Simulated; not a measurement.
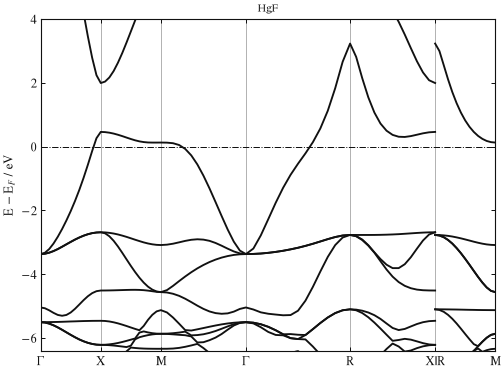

Write a caption that states what the plot shows.

Band structure of HgF, space group Pm-3m, 2 atoms in the cell. DFT PBE, scalar-relativistic, plane waves, PAW, no spin polarisation, 18×18×18 k mesh, 420 eV cutoff. Energies are counted from the Fermi level.

A metal: 1 band crosses the Fermi level along this path. Bands cross the Fermi level on Γ–X, M–Γ and Γ–R, and not on X–M, R–X and R–M.

The structure is an invented one, so it need not be a known or stable phase. The electron count is odd and the run has no spin polarisation, so a magnetic state may lie lower. Spin-orbit coupling is left out, which matters for Hg.

Cost: the PBE single point behind this (2 atoms in its input) needed 18 s (wall time) on one thread of Arm Neoverse V2, with a peak memory of 0.4 GiB. The host was shared with other jobs. The program was a development build.
